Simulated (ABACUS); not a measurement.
**Run report: Hf, band-structure run**

System: Hf (Im-3m, 1 atom in the cell).
Method: Kohn-Sham DFT of a periodic cell, PBE, SPMS ONCV 1.0 PBE, no spin polarisation (ABACUS 3.10.1).

The structure derives from an entry of the Crystallography Open Database. It belongs to a series of runs on one base structure; here: bands on the converged density.

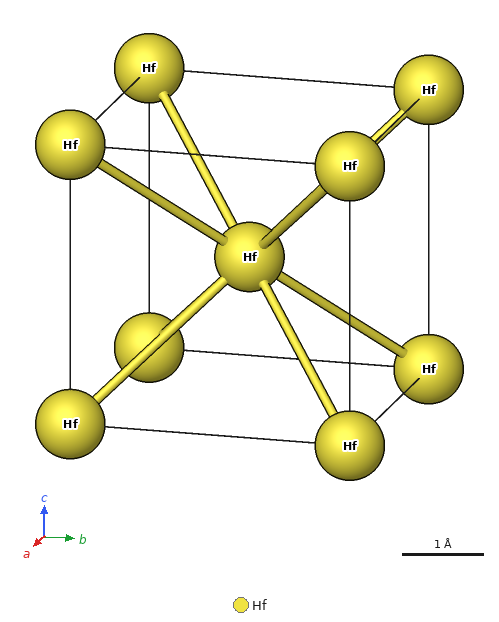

**Figure 1.** The input geometry (ball-and-stick view of the cell 2 times as large as that of the calculation, set on its symmetry axes, seen slightly off an axis). Near neighbours in the crystal (not all of them lie inside the picture): Hf has 8 Hf at 3.13 Å.

### The input
```
INPUT_PARAMETERS
suffix              Hf
calculation         nscf
basis_type          pw
pseudo_dir          ./
symmetry            -1
dft_functional      pbe
ecutwfc             60.0
pseudo_rcut         10
nspin               1
nbands              16
ks_solver           dav
smearing_method     fd
smearing_sigma      0.00367493
scf_thr             1e-08
scf_nmax            100
mixing_type         broyden
mixing_beta         0.7
init_chg            file
pw_diag_thr         1e-07
out_band            1
kpar                4
```

### File STRU
```
ATOMIC_SPECIES
Hf 178.4900 72_Hf_12_2.3_3.0_pbe_n_v1.0.upf

LATTICE_CONSTANT
1.8897261246

LATTICE_VECTORS
1.8050000000 1.8050000000 1.8050000000
-1.8050000000 1.8050000000 1.8050000000
-1.8050000000 -1.8050000000 1.8050000000

ATOMIC_POSITIONS
Direct

Hf
0.0
1
0.0000000000 0.0000000000 0.0000000000 1 1 1
```

### File KPT
```
K_POINTS
8
Line
0.00000000 0.00000000 0.00000000 10 // G
-0.50000000 -0.50000000 -0.50000000 10 // H
0.00000000 0.00000000 -0.50000000 10 // N
0.00000000 0.00000000 0.00000000 10 // G
-0.25000000 0.25000000 -0.25000000 10 // P
-0.50000000 -0.50000000 -0.50000000 1 // H
-0.25000000 0.25000000 -0.25000000 10 // P
0.00000000 0.00000000 -0.50000000 1 // N
```

Hardware: 4 threads of Intel Xeon (Granite Rapids), 16 GiB of memory available, shared host.

Command:
```bash
OMP_NUM_THREADS=1 mpirun -np 4 abacus > log
```

### What the program printed
```
ABACUS v3.10.1

               Atomic-orbital Based Ab-initio Computation at UStc

 ------------------------------------------------------------------------------------

 READING GENERAL INFORMATION
                           global_out_dir = OUT.Hf/
                           global_in_card = INPUT
                               pseudo_dir = ./
                              orbital_dir =
                                    DSIZE = 4
                                    GSIZE = 1

 READING UNITCELL INFORMATION
                                    ntype = 1
                  lattice constant (Bohr) = 1.88973
              lattice constant (Angstrom) = 1

 READING ATOM TYPE 1
                               atom label = Hf
                      L=0, number of zeta = 1
                      L=1, number of zeta = 1
                      L=2, number of zeta = 1
             number of atom for this type = 1

                        TOTAL ATOM NUMBER = 1
DIRECT COORDINATES
    atom                   x                   y                   z     mag                  vx                  vy                  vz
taud_Hf1            0.0000000000        0.0000000000        0.0000000000  0.0000        0.0000000000        0.0000000000        0.0000000000

                          Volume (Bohr^3) = 158.741
                             Volume (A^3) = 23.5229

 Lattice vectors: (Cartesian coordinate: in unit of a_0)
               +1.805              +1.805              +1.805
               -1.805              +1.805              +1.805
               -1.805              -1.805              +1.805
 Reciprocal vectors: (Cartesian coordinate: in unit of 2 pi/a_0)
            +0.277008                  -0           +0.277008
            -0.277008           +0.277008                  -0
                   +0           -0.277008           +0.277008
 The esolver type has been set to : ksdft_pw

                PAO radial cut off (Bohr) = 10

 Read in pseudopotential file is 72_Hf_12_2.3_3.0_pbe_n_v1.0.upf
                     pseudopotential type = NC
          exchange-correlation functional = PBE
                 nonlocal core correction = 1
                        valence electrons = 12
                                     lmax = 3
                           number of zeta = 4
                     number of projectors = 8
                           L of projector = 0
                           L of projector = 0
                           L of projector = 1
                           L of projector = 1
                           L of projector = 2
                           L of projector = 2
                           L of projector = 3
                           L of projector = 3
     initial pseudo atomic orbital number = 10

 SETUP THE ELECTRONS NUMBER
            electron number of element Hf = 12
      total electron number of element Hf = 12
            AUTOSET number of electrons:  = 12
                           occupied bands = 6
                                   NBANDS = 16
                                   NLOCAL = 9

%%%%%%%%%%%%%%%%%%%%%%%%%%%%%%%%%%%%%%%%%%%%%%%%%%%%%%%%%%%%%%%%%%%%%%%%%%%%%%%%%%%%%%%%%%%%%%%%%%%%%%%%%%
 Warning: the number of valence electrons in pseudopotential > 4 for Hf: [Xe] 4f14 5d2 6s2
 Pseudopotentials with additional electrons can yield (more) accurate outcomes, but may be less efficient.
 If you're confident that your chosen pseudopotential is appropriate, you can safely ignore this warning.
%%%%%%%%%%%%%%%%%%%%%%%%%%%%%%%%%%%%%%%%%%%%%%%%%%%%%%%%%%%%%%%%%%%%%%%%%%%%%%%%%%%%%%%%%%%%%%%%%%%%%%%%%%

 SETUP THE PLANE WAVE BASIS
 energy cutoff for charge/potential (unit:Ry) = 240
            fft grid for charge/potential = [ 30, 30, 30 ]
                        fft grid division = [ 1, 1, 1 ]
        big fft grid for charge/potential = [ 30, 30, 30 ]
                                     nbxx = 27000
                                     nrxx = 27000

 SETUP PLANE WAVES FOR CHARGE/POTENTIAL
                    number of plane waves = 10005
                         number of sticks = 627

 PARALLEL PW FOR CHARGE/POTENTIAL
     PROC   COLUMNS(POT)             PW
        1            627          10005
 --------------- sum -------------------
        1            627          10005
                            number of |g| = 132
                                  max |g| = 21.6389
                                  min |g| = 0

----------- Double Check Mixing Parameters Begin ------------
mixing_type: broyden
mixing_beta: 0.7
mixing_gg0: 1
mixing_gg0_min: 0.1
mixing_ndim: 8
----------- Double Check Mixing Parameters End ------------

 SETUP K-POINTS
                                    nspin = 1
                                   nkstot = 62
K-POINTS DIRECT COORDINATES
 KPOINTS    DIRECT_X    DIRECT_Y    DIRECT_Z  WEIGHT
       1  0.00000000  0.00000000  0.00000000  1.0000
       2 -0.05000000 -0.05000000 -0.05000000  1.0000
       3 -0.10000000 -0.10000000 -0.10000000  1.0000
       4 -0.15000000 -0.15000000 -0.15000000  1.0000
       5 -0.20000000 -0.20000000 -0.20000000  1.0000
       6 -0.25000000 -0.25000000 -0.25000000  1.0000
       7 -0.30000000 -0.30000000 -0.30000000  1.0000
       8 -0.35000000 -0.35000000 -0.35000000  1.0000
       9 -0.40000000 -0.40000000 -0.40000000  1.0000
      10 -0.45000000 -0.45000000 -0.45000000  1.0000
      11 -0.50000000 -0.50000000 -0.50000000  1.0000
      12 -0.45000000 -0.45000000 -0.50000000  1.0000
      13 -0.40000000 -0.40000000 -0.50000000  1.0000
      14 -0.35000000 -0.35000000 -0.50000000  1.0000
      15 -0.30000000 -0.30000000 -0.50000000  1.0000
      16 -0.25000000 -0.25000000 -0.50000000  1.0000
      17 -0.20000000 -0.20000000 -0.50000000  1.0000
      18 -0.15000000 -0.15000000 -0.50000000  1.0000
      19 -0.10000000 -0.10000000 -0.50000000  1.0000
      20 -0.05000000 -0.05000000 -0.50000000  1.0000
      21  0.00000000  0.00000000 -0.50000000  1.0000
      22  0.00000000  0.00000000 -0.45000000  1.0000
      23  0.00000000  0.00000000 -0.40000000  1.0000
      24  0.00000000  0.00000000 -0.35000000  1.0000
      25  0.00000000  0.00000000 -0.30000000  1.0000
      26  0.00000000  0.00000000 -0.25000000  1.0000
      27  0.00000000  0.00000000 -0.20000000  1.0000
      28  0.00000000  0.00000000 -0.15000000  1.0000
      29  0.00000000  0.00000000 -0.10000000  1.0000
      30  0.00000000  0.00000000 -0.05000000  1.0000
[... 32 further k points ...]

           k-point number in this process = 16
       minimum distributed K point number = 15

[... K-POINTS CARTESIAN COORDINATES: 16 rows ...]

[... K-POINTS DIRECT COORDINATES: 16 rows ...]

 SETUP PLANE WAVES FOR WAVE FUNCTIONS
     energy cutoff for wavefunc (unit:Ry) = 60
              fft grid for wave functions = [ 30, 30, 30 ]
                    number of plane waves = 1745
                         number of sticks = 201

 PARALLEL PW FOR WAVE FUNCTIONS
     PROC   COLUMNS(POT)             PW
        1            201           1745
 --------------- sum -------------------
        1            201           1745

 SETUP NONLOCAL PSEUDOPOTENTIALS IN PLANE WAVE BASIS
 Hf non-local projectors:
 projector 1 L=0
 projector 2 L=0
 projector 3 L=1
 projector 4 L=1
 projector 5 L=2
 projector 6 L=2
 projector 7 L=3
 projector 8 L=3
      TOTAL NUMBER OF NONLOCAL PROJECTORS = 32

 Init Non-Local PseudoPotential table :
 Init Non-Local-Pseudopotential done.

                                     npwx = 1264

 Make real space PAO into reciprocal space.
       max mesh points in Pseudopotential = 1001
     dq(describe PAO in reciprocal space) = 0.01
                                    max q = 934

 number of pseudo atomic orbitals for Hf is 4
WARNING: norm of atomic wavefunction # 3 of atomic type Hf is 0.999757, renormalized
WARNING: norm of atomic wavefunction # 4 of atomic type Hf is 0.999781, renormalized

 -------------------------------------------
 NONSELF-CONSISTENT
 -------------------------------------------
                                 init_chg = file
 try to read charge from file
 Read in the charge density: OUT.Hf//Hf-CHARGE-DENSITY.restart

 PW ALGORITHM --------------- ION=   1  ELEC=   1--------------------------------
 k(1/62) Iter steps (avg)=13 threshold=1e-07
 k(2/62) Iter steps (avg)=13 threshold=1e-07
 k(3/62) Iter steps (avg)=16 threshold=1e-07
 k(4/62) Iter steps (avg)=11 threshold=1e-07
 k(5/62) Iter steps (avg)=10 threshold=1e-07
 k(6/62) Iter steps (avg)=14 threshold=1e-07
 k(7/62) Iter steps (avg)=16 threshold=1e-07
 k(8/62) Iter steps (avg)=14 threshold=1e-07
 k(9/62) Iter steps (avg)=11 threshold=1e-07
 k(10/62) Iter steps (avg)=9 threshold=1e-07
 k(11/62) Iter steps (avg)=10 threshold=1e-07
 k(12/62) Iter steps (avg)=12 threshold=1e-07
 k(13/62) Iter steps (avg)=11 threshold=1e-07
 k(14/62) Iter steps (avg)=11 threshold=1e-07
 k(15/62) Iter steps (avg)=11 threshold=1e-07
 k(16/62) Iter steps (avg)=13 threshold=1e-07
[... levels at 16 k points of this process ...]

 Density error is 0.00000000000
                          Error Threshold = 1.00000000000e-07
----------------------------------------------------------
     Energy           Rydberg                 eV
----------------------------------------------------------
 E_KohnSham     -113.0069903587      -1537.5389827091
 E_KS(sigma->0) -113.0068122191      -1537.5365589957
 E_Harris       -113.0069903587      -1537.5389827091
 E_band         -11.2595769514       -153.1944036090
 E_one_elec     -24.1831000886       -329.0279565097
 E_Hartree      15.6588225782        213.0492110351
 E_xc           -27.6637652638       -376.3848357222
 E_Ewald        -76.8185913053       -1045.1705540855
 E_entropy(-TS) -0.0003562792        -0.0048474268
 E_descf        0.0000000000         0.0000000000
 E_exx          0.0000000000         0.0000000000
 E_Fermi        0.9844905120         13.3946805895
----------------------------------------------------------

 charge density convergence is achieved
 final etot is -1537.5389827 eV
 EFERMI = 13.394680589 eV

 STATE ENERGY(eV) AND OCCUPATIONS    NSPIN == 1
 1/16 kpoint (Cartesian) = 0.0000 0.0000 0.0000 (1253 pws)
       1       -48.4042      0.0322581
       2       -16.6838      0.0322581
       3       -16.6838      0.0322581
       4       -16.6838      0.0322581
       5        6.42930      0.0322581
       6        14.7999    2.01033e-14
       7        14.7999    2.01033e-14
       8        14.7999    2.01033e-14
       9        17.4426    2.23442e-37
      10        17.4426    2.23442e-37
      11        26.2943        0.00000
      12        26.2943        0.00000
      13        26.2943        0.00000
      14        35.3310        0.00000
      15        35.3310        0.00000
      16        36.3371        0.00000

 2/16 kpoint (Cartesian) = 0.0000 0.0000 -0.027701 (1241 pws)
       1       -48.4016      0.0322581
       2       -16.7082      0.0322581
       3       -16.6953      0.0322581
       4       -16.6953      0.0322581
       5        6.60392      0.0322581
       6        14.7629    4.21204e-14
       7        14.7629    4.21199e-14
       8        14.8864    3.56497e-15
       9        17.1296    1.16827e-34
      10        17.5471    2.76013e-38
      11        26.6128        0.00000
      12        26.6128        0.00000
      13        26.6234        0.00000
      14        32.8707        0.00000
      15        35.5933        0.00000
      16        36.0948        0.00000

 3/16 kpoint (Cartesian) = 0.0000 0.0000 -0.055402 (1233 pws)
       1       -48.3941      0.0322581
       2       -16.7751      0.0322581
       3       -16.7286      0.0322581
       4       -16.7286      0.0322581
       5        7.11153      0.0322581
       6        14.6880    1.88328e-13
       7        14.6880    1.88328e-13
       8        15.1430    2.10166e-17
       9        16.3389    8.61352e-28
      10        17.8303    9.57957e-41
      11        27.4408        0.00000
      12        27.5155        0.00000
      13        27.5155        0.00000
      14        29.9960        0.00000
      15        35.3183        0.00000
      16        35.3183        0.00000

 4/16 kpoint (Cartesian) = 0.0000 0.0000 -0.083102 (1245 pws)
       1       -48.3827      0.0322581
       2       -16.8679      0.0322581
       3       -16.7810      0.0322581
       4       -16.7810      0.0322581
       5        7.90393      0.0322581
       6        14.6569    3.50620e-13
       7        14.6569    3.50620e-13
       8        15.3322    4.78475e-19
       9        15.5612    4.90719e-21
      10        18.1761    9.50758e-44
      11        27.5452        0.00000
      12        28.4415        0.00000
      13        28.8373        0.00000
      14        28.8373        0.00000
      15        34.0515        0.00000
      16        34.0515        0.00000

 5/16 kpoint (Cartesian) = 0.0000 0.0000 -0.11080 (1241 pws)
       1       -48.3687      0.0322581
       2       -16.9662      0.0322581
       3       -16.8479      0.0322581
       4       -16.8479      0.0322581
       5        8.89916      0.0322581
       6        14.2956    4.82712e-10
       7        14.7520    5.23346e-14
       8        14.7520    5.23346e-14
       9        16.1246    6.26306e-26
      10        18.3273    4.61436e-45
      11        25.9265        0.00000
      12        29.4211        0.00000
      13        29.9845        0.00000
      14        29.9845        0.00000
      15        32.9463        0.00000
      16        32.9463        0.00000

 6/16 kpoint (Cartesian) = 0.0000 0.0000 -0.13850 (1248 pws)
       1       -48.3537      0.0322581
       2       -17.0521      0.0322581
       3       -16.9230      0.0322581
       4       -16.9230      0.0322581
       5        9.96515      0.0322581
       6        13.3330      0.0249875
       7        15.0334    1.88259e-16
       8        15.0334    1.88259e-16
       9        16.8072    7.37734e-32
      10        18.0285    1.81956e-42
      11        25.5002        0.00000
      12        29.1784        0.00000
      13        29.1784        0.00000
      14        30.3004        0.00000
      15        33.8960        0.00000
      16        33.8960        0.00000

[... levels at 10 further k points ...]

 --------------------------------------------
 !FINAL_ETOT_IS -1537.538982709124 eV
 --------------------------------------------

 Output bands in file: OUT.Hf/BANDS_1.dat
```

### Standard output
```
ABACUS v3.10.1

               Atomic-orbital Based Ab-initio Computation at UStc

%%%%%%%%%%%%%%%%%%%%%%%%%%%%%%%%%%%%%%%%%%%%%%%%%%%%%%%%%%%%%%%%%%%%%%%%%%%%%%%%%%%%%%%%%%%%%%%%%%%%%%%%%
 Warning: the number of valence electrons in pseudopotential > 4 for Hf: [Xe] 4f14 5d2 6s2
 Pseudopotentials with additional electrons can yield (more) accurate outcomes, but may be less efficient.
 If you're confident that your chosen pseudopotential is appropriate, you can safely ignore this warning.
%%%%%%%%%%%%%%%%%%%%%%%%%%%%%%%%%%%%%%%%%%%%%%%%%%%%%%%%%%%%%%%%%%%%%%%%%%%%%%%%%%%%%%%%%%%%%%%%%%%%%%%%%

 UNIFORM GRID DIM        : 30 * 30 * 30
 UNIFORM GRID DIM(BIG)   : 30 * 30 * 30
 ---------------------------------------------------------
 ---------------------------------------------------------
 SPIN    KPOINTS         PROCESSORS  THREADS
 1       62              4           4
 ---------------------------------------------------------
 Use plane wave basis
 ---------------------------------------------------------
 ELEMENT NATOM       XC
 Hf      1
 ---------------------------------------------------------
 Initial plane wave basis and FFT box
 ---------------------------------------------------------
 -------------------------------------------
 NONSELF-CONSISTENT :
 -------------------------------------------
 START CHARGE      : file
 ITER       ETOT/eV          EDIFF/eV         DRHO     TIME/s
 DA1     -1.53753898e+03   0.00000000e+00   0.0000e+00   1.14
```

### Key numbers

| quantity | value |
| --- | --- |
| outcome | converged |
| space group (tolerance 0.01 Å) | Im-3m (229) |
| electrons treated | 12 |
| Fermi energy of the self-consistent step | 13.315 eV |
| wall time | 1.5 s (CPU time 5.5 s) |
| peak memory | 0.36 GiB |

### Remarks

Spin–orbit coupling is left out, which matters for Hf.
